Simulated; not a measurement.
# Al2O3: W on a Al site, part 3 of 4

What does W on a Al site do to the electrons of Al2O3? The defect is relaxed in a supercell and its densities are compared with the perfect crystal's.

DFT PBE, scalar-relativistic, plane waves, PAW. Earlier steps stand in the parts before.

**4. The neutral defect**

Input file input.yaml:

```yaml
crystal:
  lattice:
    - [-4.7605, -2.748476, 4.331867]
    - [4.7605, -2.748476, 4.331867]
    - [0.0, 5.496952, 4.331867]
  atoms:
    - { symbol: W, position: [0.3520390351, 0.351931653, 0.3524703277], spin: 1.27 }
    - { symbol: Al, position: [0.8518339312, 0.8525855529, 0.3540377122] }
    - { symbol: Al, position: [0.8526942172, 0.3535047678, 0.8522681073] }
    - { symbol: Al, position: [0.3536044858, 0.8517314124, 0.8531291006] }
    - { symbol: Al, position: [0.1445220911, 0.1444213248, 0.1449544372] }
    - { symbol: Al, position: [0.6529466161, 0.6507782755, 0.1454864222] }
    - { symbol: Al, position: [0.6508829475, 0.144945554, 0.6533803913] }
    - { symbol: Al, position: [0.1450517202, 0.6528470768, 0.6513167215] }
    - { symbol: Al, position: [0.6549487899, 0.1457337097, 0.1459639594] }
    - { symbol: Al, position: [0.1455345629, 0.6548446012, 0.1462715462] }
    - { symbol: Al, position: [0.1458363197, 0.1454273804, 0.6553796223] }
    - { symbol: Al, position: [0.6470715488, 0.6469659487, 0.6475044118] }
    - { symbol: Al, position: [0.8516917874, 0.3510108933, 0.3550744015] }
    - { symbol: Al, position: [0.3546410494, 0.8515844648, 0.351550381] }
    - { symbol: Al, position: [0.351114677, 0.3545430184, 0.8521192866] }
    - { symbol: Al, position: [0.8509364593, 0.8508298078, 0.8513719576] }
    - { symbol: O, position: [0.0844083991, 0.4089154819, 0.2400874847] }
    - { symbol: O, position: [0.5991313017, 0.906532996, 0.2512279848] }
    - { symbol: O, position: [0.5964926843, 0.4024803683, 0.7487564157] }
    - { symbol: O, position: [0.0957378658, 0.9013802915, 0.7525217702] }
    - { symbol: O, position: [0.2396558371, 0.0842998247, 0.4094519996] }
    - { symbol: O, position: [0.7483215194, 0.5963885078, 0.4030154579] }
    - { symbol: O, position: [0.7520834658, 0.0956334997, 0.9019161362] }
    - { symbol: O, position: [0.2507917816, 0.599033501, 0.9070686905] }
    - { symbol: O, position: [0.409020311, 0.2395546447, 0.0848354507] }
    - { symbol: O, position: [0.9014844009, 0.7519793291, 0.0961751559] }
    - { symbol: O, position: [0.9066365455, 0.2506895423, 0.5995683517] }
    - { symbol: O, position: [0.4025839623, 0.7482191915, 0.5969274209] }
    - { symbol: O, position: [0.9065794982, 0.0939315912, 0.2479104208] }
    - { symbol: O, position: [0.4069738935, 0.6185673661, 0.2372874528], spin: 0.2 }
    - { symbol: O, position: [0.4027484299, 0.095756053, 0.7469772625] }
    - { symbol: O, position: [0.9013522133, 0.5975757752, 0.7522139137] }
    - { symbol: O, position: [0.7465463167, 0.4026452904, 0.0962893007] }
    - { symbol: O, position: [0.2474819578, 0.906474769, 0.0944726002] }
    - { symbol: O, position: [0.2368537064, 0.4068756859, 0.6191025279], spin: 0.2 }
    - { symbol: O, position: [0.7517747705, 0.9012429076, 0.5981128013] }
    - { symbol: O, position: [0.6186763967, 0.2367538578, 0.4074072262], spin: 0.2 }
    - { symbol: O, position: [0.0958601374, 0.746441679, 0.40318224] }
    - { symbol: O, position: [0.0940397478, 0.24738013, 0.9070066537] }
    - { symbol: O, position: [0.5976773092, 0.7516761789, 0.9017889482] }
magnetization:
  spin_polarized: true
basis:
  ecutwfc: 420
  fft_grid_basis: typed
kpoints:
  mp_grid: { grid: [3, 3, 3] }
hamiltonian:
  xc: pbe
  pseudopotentials: { kind: paw }
scf:
  occupations: { method: gaussian, width: 0.05 }
output:
  forces: true
  stress: false
  eigenvalues: true
  bader: true
  write_density: true
  volumetric_format: npy
  populations: true
```

Run with:

```sh
$ dft run input.yaml --threads 4 --pin off --max-ram 10240MiB --backend cpu --events-out ev --progress --plain --runs-dir out
```

What it wrote:

```text
Warning: the atoms were moved onto the symmetric positions of the space group found under crystal.symmetry.tolerance 1.0e-5 (fractional; no operation is sought that the atoms, as they stand in a round, miss by more than twice it, and no atom is moved by as much as it), and the run uses the moved positions. Before a round's move an operation carried an atom to 7.71e-5 Å from where it should land, the largest such distance. Atom 35 (counting from 0) moved farthest, by 4.50e-5 Å; the longest move in fractions of the cell, of whichever atom, is 0.63 of the tolerance, in 1 round. To run the atoms as typed, lower crystal.symmetry.tolerance until the operations that they miss are no longer found, or set crystal.symmetry.detect: false (a key that needs symmetry detection or time reversal refuses this as the deck is read). The positions used, in the order of the run's atom list: position: [0.35203724713083334, 0.35193352747083334, 0.35247024119833337]; position: [0.8518347254975001, 0.8525894791041667, 0.35403889119833337]; position: [0.8526931987641667, 0.3535021774708334, 0.852267719565]; position: [0.3536058971308333, 0.8517310058375, 0.8531261928316667]; position: [0.1445228595641667, 0.14441913990416666, 0.1449558536316667]; position: [0.6529482699308333, 0.6507791703708333, 0.145484468065]; position: [0.6508828900308333, 0.14494775433749996, 0.6533812639983333]; position: [0.14505147399749999, 0.6528445502708334, 0.6513158840983333]; position: [0.6549479129975, 0.14573371407083338, 0.14596520349833333]; position: [0.14553220943083334, 0.6548441933375, 0.14627042779833332]; position: [0.14583743373083333, 0.14542848977083336, 0.655380907065]; position: [0.6470708782975, 0.6469671586374999, 0.647503872365]; position: [0.8516887547975, 0.35101183930416663, 0.3550760590316667]; position: [0.3546430649641667, 0.8515850351375001, 0.3515485530316667]; position: [0.3511155589641667, 0.3545393453041667, 0.852121748865]; position: [0.8509363167641666, 0.8508325971041666, 0.8513693108316666]; position: [0.08440480003083335, 0.40891578637083337, 0.240089224765]; position: [0.5991346266641666, 0.9065325995375, 0.2512263388316667]; position: [0.5964931128641666, 0.4024797850375, 0.748755611465]; position: [0.09573908233083332, 0.9013801317375, 0.752518090965]; position: [0.23965623069749997, 0.08430108037083336, 0.40945250009833334]; position: [0.7483226173975001, 0.5963893932041667, 0.403016498765]; position: [0.7520850968975, 0.09563536267083339, 0.901916845465]; position: [0.25079334476416665, 0.5990309070041666, 0.907069313265]; position: [0.4090195060308333, 0.23955251103749997, 0.08483779409833334]; position: [0.9014838513975, 0.7519813772374999, 0.09617207639833335]; position: [0.9066363191975001, 0.2506896251041667, 0.5995676207316666]; position: [0.4025835046975, 0.7482188977374999, 0.5969261069316666]; position: [0.9065772154975, 0.09393450193749996, 0.2479140721316667]; position: [0.40697584373083334, 0.6185686191041666, 0.23728824159833334]; position: [0.4027488952975, 0.09575501923750003, 0.7469783219983334]; position: [0.9013515982308333, 0.5975751507708333, 0.7522115236316667]; position: [0.7465453279308333, 0.40264517563749996, 0.096291732965]; position: [0.24748107806416664, 0.9064734958375, 0.09447121566500001]; position: [0.23685524753083334, 0.40687212407083334, 0.6191053328316666]; position: [0.7517785295641667, 0.9012478785708333, 0.5981118644983333]; position: [0.6186723387641667, 0.23675152787083337, 0.40740883779833337]; position: [0.09585873889749998, 0.7464416082708334, 0.40318188936500005]; position: [0.09403822159749996, 0.24737735840416666, 0.907010209565]; position: [0.5976788704308333, 0.7516748099041667, 0.9017845922983333]; The lattice was moved too: crystal.lattice keeps the space group found at crystal.symmetry.tolerance 1.0e-5 only nearly: the operation that it misses by the most changes a squared length by the fraction 2.74e-8. The run uses the lattice that is a stretch of the typed one, with no rotation, onto the one that keeps every operation to a double's rounding (on a very oblique basis the stretch itself rounds by more); the deck's lattice vector that moved farthest moved by 4.35e-8 Å. To run the lattice as typed, set crystal.symmetry.tolerance under 2.74e-8, the least fraction by which an operation that the lattice misses changes a squared length (the same key also sets how far an atom may lie from its image, so lowering it can lose operations that the atoms keep only within it), or set crystal.symmetry.detect: false, as for the atoms. crystal.lattice made exact, in Å and degrees: [[-4.760500037691839, -2.748475978238607, 4.331867], [4.760500037691839, -2.748475978238607, 4.331867], [0.0, 5.496951956477214, 4.331867]]. Pasted over the deck's crystal.lattice, beside positions in fractional coordinates, it runs the same cell (given as lengths and angles, that cell in the form's own orientation, a rigid turn of the misfit's size from the one run here, for which a checkpoint.post_process_only pass over this run's state can be refused: where this run relaxes nothing, give such a pass this deck's own crystal.lattice, as typed; behind a relaxation, as crystal.lattice, the state's own cell, identity.cell in its checkpoint.json), and a matrix so pasted ends this notice, except on a very skew basis of the lattice, where the rounding of the pasted numbers themselves can read as a misfit: the cell is then moved again, and that move is told again. The lattice as run is in this notice's lattice.as_run_ang field (Run.prep()["deck_notices"] in Python, the deck_notice line of an events file, deck_notices of dft run --dry-run=json, or deck_notices in record.json in the deck's checkpoint.write directory).
Warning: RAYON_NUM_THREADS=4 ignored (pool sized by the plan → 4); use --threads N
Engine: dft, x86_64-unknown-linux-gnu
Pseudopotentials: kind: paw
Pseudopotential: W, paw, valence charge 14, recommended cutoff 420 eV (normal), W.paw
Pseudopotential: Al, paw, valence charge 3, recommended cutoff 420 eV (normal), Al.paw
Pseudopotential: O, paw, valence charge 6, recommended cutoff 420 eV (normal), O.paw
Functional definition: PBE
  parameter kappa = 0.804
  parameter beta = 0.06672455060314922
  exchange = pbe_x(kappa = kappa, mu = beta*pi^2/3)
  correlation = pbe_c(beta = beta)
Crystal: 40 atoms, lattice volume = 340.072 Å³
Basis set: ecut = 420 eV, 6681 PW (Γ), exchange–correlation on 96×96×96 points (8 copies of the dense FFT grid, shifted against one another)
Bands: 143, of which v1, the nominal top of the filled ones, is band 102 counted from 1 (101 counted from 0)
Symmetry: 3 space group operations
Space group: R3 (ITA 146), of the structure as read, at distance tolerance 7.0e-5 Å
Magnetic group: BNS 146.10 (UNI 1240), of the structure as read, at distance tolerance 7.0e-5 Å
k-points: 6 of 27 (time reversal used)
Non-local potential: W, projectors of the file, l = 0: 3, l = 1: 2, l = 2: 2, l = 3: 1
Non-local potential: Al, projectors of the file, l = 0: 2, l = 1: 2, l = 2: 1
Non-local potential: O, projectors of the file, l = 0: 2, l = 1: 2, l = 2: 1
PAW form: soft (Blöchl's): semilocal exchange-correlation on the pseudo side does not see the compensation charge
PAW one-centre angular grid: W, 590 points (default); XC on 64 Gauss nodes
PAW one-centre angular grid: Al, 110 points (default); XC on 64 Gauss nodes
PAW one-centre angular grid: O, 110 points (default); XC on 64 Gauss nodes
Initial density: superposition of atomic densities (chi_scale 0.1, normalization cell, long waves kept (reshape's long-wave potential 0.02 eV rms))
Starting moments: Σ|m| = 1.87 μB on 4 of 40 sites
Initial wavefunctions: pseudopotential atomic-orbital guess
Functional: x = pbe(κ = 0.804, μ = 0.2195149727645171), c = pbe(β = 0.06672455060314922)
SCF iter   1: F=—  HF=-32119.355369 eV  |F-HF|=—  |Δ(HF+E_count)|=         —  Δρ=6.56e-2 (↑6.56e-2 ↓6.39e-2)  dr2=5.11e1  dr2_m=6.69e-1  M=3.000 μB ∫|m|=3.024 μB  β_m=0.30  ethr=3.10e-3  ⟨swp⟩=6.2  Hψ=7637  notcnv=0  defer=244
Mixer restart at iter 1: flushing history
preconditioner: auto → Resta (q_TF=auto, 2.503 Å⁻¹)  ε∞=3.4  [insulator: Δε(μ)=0.839 eV  Ē_g=17.986 eV  σ=0.050 eV  W_gap=1.00  n_scr=86 (ndim 8)  ℏωp=28.1 eV  f_vac=0.000  D(μ)=0.00/eV (n_scr^D=0)  ε∞_Penn≈3.4]
spin=Collinear: Resta preconditioning applied to the charge; magnetization (m = ρ↑ − ρ↓) channel mixes plain (no charge-response kernel on spin).
SCF iter   2: F=—  HF=-32113.592133 eV  |F-HF|=—  |Δ(HF+E_count)|=    5.76e0  Δρ=3.31e-2 (↑3.31e-2 ↓3.20e-2)  dr2=1.26e1  dr2_m=3.59e-1  M=3.000 μB ∫|m|=3.040 μB  β_m=0.43  ethr=3.10e-3  ⟨swp⟩=2.0  Hψ=3105  notcnv=0  defer=445
[... 6 lines left out ...]
SCF iter   9: F=—  HF=-32118.193392 eV  |F-HF|=—  |Δ(HF+E_count)|=   2.94e-6  Δρ=1.66e-5 (↑1.64e-5 ↓1.66e-5)  dr2=2.71e-6  dr2_m=3.69e-9  M=3.000 μB ∫|m|=3.101 μB  β_m=0.76  ethr=5.66e-9  ⟨swp⟩=2.0  Hψ=2730  notcnv=0  defer=445
SCF iter  10: F=—  HF=-32118.193392 eV  |F-HF|=—  |Δ(HF+E_count)|=   5.09e-8  Δρ=3.84e-6 (↑3.66e-6 ↓3.84e-6)  dr2=1.64e-7  dr2_m=8.86e-10  M=3.000 μB ∫|m|=3.101 μB  β_m=0.88  ethr=1.34e-9  ⟨swp⟩=2.0  Hψ=2437  notcnv=0  defer=445
SCF iter  11: F=-32118.193392 eV  HF=-32118.193392 eV  |F-HF|=4.79e-8  |Δ(HF+E_count)|=   1.26e-7  Δρ=2.52e-6 (↑2.46e-6 ↓2.52e-6)  dr2=6.00e-8  dr2_m=7.00e-11  M=3.000 μB ∫|m|=3.101 μB  ethr=4.93e-11  ⟨swp⟩=15.4  Hψ=11982  notcnv=0
SCF 1 converged in 11 iterations: F = -32118.193392 eV  dr2 = 6.00e-8
SCF converged after 11 iterations
Magnetization: 3.0000 μB (103.0000 up, 100.0000 down)
Absolute magnetization: 3.1108 μB (∫|ρ↑−ρ↓|, with the PAW one-centre terms)
Spin contamination: 0.0070 ħ² per cell (⟨S²⟩ above its minimum at these occupations)
Per-site moments (μB) at R_I (Å): [(1.2699112232337604, 0.8368993297226317), (0.00015128149509096846, 0.7602646354429073), (0.000151281495090893, 0.7602646354429076), (0.00015128149509089427, 0.7602646354429075), (0.000729227522572481, 0.7479768800068302), (0.0020885828745024226, 0.749150774406282), (0.0020885828745024607, 0.7491507744062814), (0.0020885828745023345, 0.7491507744062821), (0.0012991727161302954, 0.7570703596409837), (0.0012991727161303847, 0.7570703596409836), (0.0012991727161303743, 0.7570703596409837), (0.00017895186015154377, 0.7636508131643592), (0.004088867828482365, 0.7514627207810202), (0.004088867828482447, 0.7514627207810195), (0.004088867828482295, 0.7514627207810194), (0.00015518821647631705, 0.7624151018933878), (0.02962879148927115, 0.7514627207810202), (0.002639734641370142, 0.7570703596409837), (0.0018705403107472, 0.7636508131643592), (0.001038538169762249, 0.7586949838766528), (0.02962879148927134, 0.7514627207810195), (0.0018705403107471248, 0.7636508131643593), (0.0010385381697620751, 0.758694983876653), (0.002639734641370154, 0.7570703596409836), (0.02962879148927135, 0.7514627207810194), (0.0010385381697622525, 0.7586949838766528), (0.0026397346413700408, 0.7570703596409837), (0.0018705403107473167, 0.7636508131643597), (0.002806577798834673, 0.7479768800068303), (0.045674138813771276, 0.749150774406282), (0.0021350507831818764, 0.7658556430874918), (0.000956489710905307, 0.7602646354429076), (0.0021350507831816787, 0.7658556430874913), (0.002806577798834621, 0.7479768800068302), (0.04567413881377114, 0.7491507744062821), (0.0009564897109050647, 0.7602646354429073), (0.045674138813771116, 0.7491507744062814), (0.002135050783181912, 0.7658556430874912), (0.002806577798834644, 0.7479768800068302), (0.0009564897109051506, 0.7602646354429075)]
Free energy (F): -32118.193392 eV
Harris-Foulkes:  -32118.193392 eV  (|F-HF|=4.79e-8)
Internal energy: -32118.193392 eV  (E = F + TS)
E sigma→0 (E₀):  -32118.193392 eV
Fermi energy:    13.190071 eV
--- Per-component energies (eV) ---
  E_band       = 141.983142
  E_kinetic    = 5182.818556
  E_local      = -9032.682937  (includes V_loc(G=0)·N_el)
  E_nonlocal   = 1295.928609
  E_hartree    = 3379.991274
  E_xc         = -2685.157770
  E_vxc        = -3002.825301  (∫ρ·V_xc dr)
  E_paw        = -19387.866741  (= ΣΔE_a)
  E_vpaw       = -1061.298834  (= ΣTr[D̂ρ^β])
  E_aug_tail   = 0.060762  (compensation charges beyond the density's cutoff)
  E_ewald      = -10871.285145
  E_smearing   = -0.000000  (= −TS)
  E_closure    = 0.000000  (closes the sum)
  Σ components = -32118.193392   (vs F -32118.193392, Δ=0.00e0)
--- Forces (eV/Å), atoms counted from 1 ---
  atom   1  W     -0.00000000     0.00000000    -0.04842730
  atom   2  Al    -0.00211283     0.01040182    -0.00108396
  atom   3  Al     0.01006466    -0.00337115    -0.00108396
  atom   4  Al    -0.00795183    -0.00703067    -0.00108396
  atom   5  Al    -0.00000000    -0.00000000     0.03788562
  atom   6  Al     0.00961461     0.01130147    -0.00847777
  atom   7  Al     0.00498006    -0.01397723    -0.00847777
  atom   8  Al    -0.01459466     0.00267576    -0.00847777
  atom   9  Al     0.01598423     0.01340883     0.00047041
  atom  10  Al    -0.01960450     0.00713834     0.00047041
  atom  11  Al     0.00362027    -0.02054716     0.00047041
  atom  12  Al     0.00000000     0.00000000     0.00338410
  atom  13  Al     0.00239699    -0.00060364     0.00285089
  atom  14  Al    -0.00067573     0.00237767     0.00285089
  atom  15  Al    -0.00172126    -0.00177403     0.00285089
  atom  16  Al     0.00000000     0.00000000    -0.00864627
  atom  17  O     -0.00578899     0.00225839    -0.00303849
  atom  18  O     -0.00419965    -0.00845598     0.00261268
  atom  19  O     -0.00925890     0.00182365     0.00503324
  atom  20  O      0.00209399     0.00074526     0.00257317
  atom  21  O      0.00093867    -0.00614260    -0.00303849
  atom  22  O      0.00305012    -0.00893026     0.00503324
  atom  23  O     -0.00169241     0.00144081     0.00257317
  atom  24  O      0.00942291     0.00059099     0.00261268
  atom  25  O      0.00485031     0.00388422    -0.00303849
  atom  26  O     -0.00040158    -0.00218608     0.00257317
  atom  27  O     -0.00522327     0.00786499     0.00261268
  atom  28  O      0.00620877     0.00710662     0.00503324
  atom  29  O     -0.00760367    -0.00112006    -0.00330283
  atom  30  O      0.00101170    -0.00405684     0.00488931
  atom  31  O     -0.00364026     0.00726454    -0.00331581
  atom  32  O      0.00127667    -0.00339276     0.00609755
  atom  33  O     -0.00447114    -0.00678482    -0.00331581
  atom  34  O      0.00477184    -0.00602494    -0.00330283
  atom  35  O      0.00300747     0.00290458     0.00488931
  atom  36  O      0.00229988     0.00280200     0.00609755
  atom  37  O     -0.00401918     0.00115226     0.00488931
  atom  38  O      0.00811140    -0.00047971    -0.00331581
  atom  39  O      0.00283183     0.00714501    -0.00330283
  atom  40  O     -0.00357655     0.00059075     0.00609755
  max |Σ_I F_I| component: 1.21e-4 eV/Å
--- Band table (eV; the first three rows and the last of 12) ---
[... 4 lines left out ...]
--- Löwdin populations: 40 sites ---
  site symbol       q [e]    m [muB]
     0      W     12.8025     2.6039
     1     Al      1.7038     0.0013
     2     Al      1.7038     0.0013
     3     Al      1.7038     0.0013
     4     Al      1.7259     0.0053
     5     Al      1.7130     0.0048
     6     Al      1.7130     0.0048
     7     Al      1.7130     0.0048
     8     Al      1.7239     0.0042
     9     Al      1.7239     0.0042
    10     Al      1.7239     0.0042
    11     Al      1.7100     0.0027
    12     Al      1.7094     0.0092
    13     Al      1.7094     0.0092
    14     Al      1.7094     0.0092
    15     Al      1.7062     0.0005
    16      O      6.7515     0.0341
    17      O      6.8037     0.0024
    18      O      6.8005     0.0017
    19      O      6.8041     0.0008
    20      O      6.7515     0.0341
    21      O      6.8005     0.0017
    22      O      6.8041     0.0008
    23      O      6.8037     0.0024
    24      O      6.7515     0.0341
    25      O      6.8041     0.0008
    26      O      6.8037     0.0024
    27      O      6.8005     0.0017
    28      O      6.8057     0.0025
    29      O      6.7527     0.0489
    30      O      6.8004     0.0018
    31      O      6.8026     0.0010
    32      O      6.8004     0.0018
    33      O      6.8057     0.0025
    34      O      6.7527     0.0489
    35      O      6.8026     0.0010
    36      O      6.7527     0.0489
    37      O      6.8004     0.0018
    38      O      6.8057     0.0025
    39      O      6.8026     0.0010
  spilling = 0.007592 (of n_electrons = 203.000000)
--- Bader charges: 40 sites ---
  site symbol  charge [e]  shift [e]    m [muB]
     0      W      1.8728     0.0001     2.3022
     1     Al      2.5495     0.0018     0.0003
     2     Al      2.5495     0.0018     0.0003
     3     Al      2.5495     0.0018     0.0003
     4     Al      2.5487     0.0019     0.0016
     5     Al      2.5516     0.0019     0.0027
     6     Al      2.5516     0.0019     0.0027
     7     Al      2.5516     0.0019     0.0027
     8     Al      2.5519     0.0019     0.0021
     9     Al      2.5519     0.0019     0.0021
    10     Al      2.5519     0.0019     0.0021
    11     Al      2.5497     0.0019     0.0004
    12     Al      2.5497     0.0020     0.0054
    13     Al      2.5497     0.0020     0.0054
    14     Al      2.5497     0.0020     0.0054
    15     Al      2.5513     0.0019     0.0002
    16      O     -1.5952     0.0012     0.0795
    17      O     -1.6954     0.0013     0.0052
    18      O     -1.7004     0.0012     0.0070
    19      O     -1.7031     0.0013     0.0022
    20      O     -1.5952     0.0012     0.0795
    21      O     -1.7004     0.0012     0.0070
    22      O     -1.7031     0.0013     0.0022
    23      O     -1.6954     0.0013     0.0052
    24      O     -1.5952     0.0012     0.0795
    25      O     -1.7031     0.0013     0.0022
    26      O     -1.6954     0.0013     0.0052
    27      O     -1.7004     0.0012     0.0070
    28      O     -1.6963     0.0013     0.0052
    29      O     -1.5883     0.0010     0.1126
    30      O     -1.6974     0.0012     0.0078
    31      O     -1.7007     0.0012     0.0019
    32      O     -1.6974     0.0012     0.0078
    33      O     -1.6963     0.0013     0.0052
    34      O     -1.5883     0.0010     0.1126
    35      O     -1.7007     0.0012     0.0019
    36      O     -1.5883     0.0010     0.1126
    37      O     -1.6974     0.0012     0.0078
    38      O     -1.6963     0.0013     0.0052
    39      O     -1.7007     0.0012     0.0019
  estimated error of the sums over rays = 4.4e-4 e
```

Run time: 2 min. Hardware: 4 threads of Intel Xeon Platinum 8488C (Sapphire Rapids), shared host; peak memory 1.5 GiB.

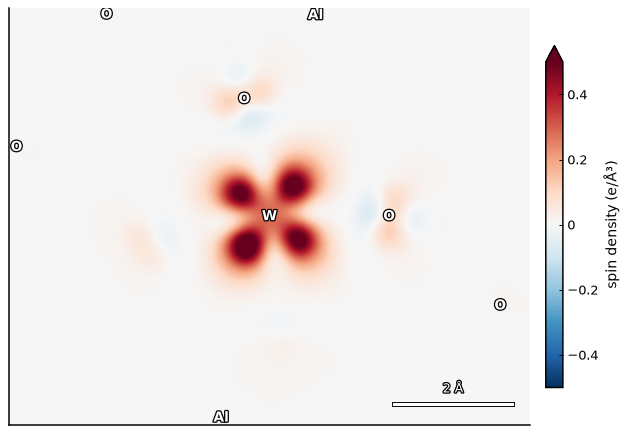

Spin density (up less down): a map on a plane through the defect site (centre) and two of its neighbours.

> What does the spin density show?

The supercell carries 3.0 μB. The unpaired spin is localised: about 95 % lies on the atoms within 3.2 Å of the site, which are 30 % of all atoms; mostly on the W atom at the site (70 %) and three O atoms 2.0 Å from the site (15 % together).

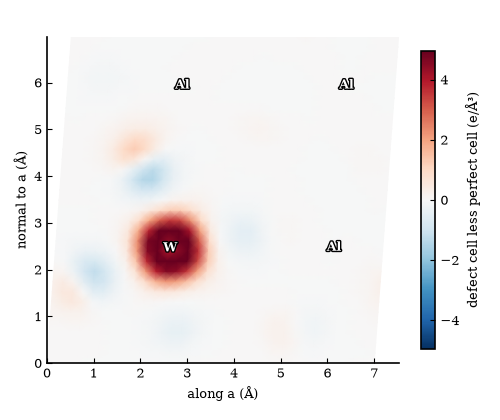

Density of the defect cell less that of the perfect one in a lattice plane of the grid's cell (edges 7.00 and 7.00 Å, at 0.351 of the third edge), which holds W and Al; moved atoms show as pairs of gain and loss.

[end of part 3 of 4]
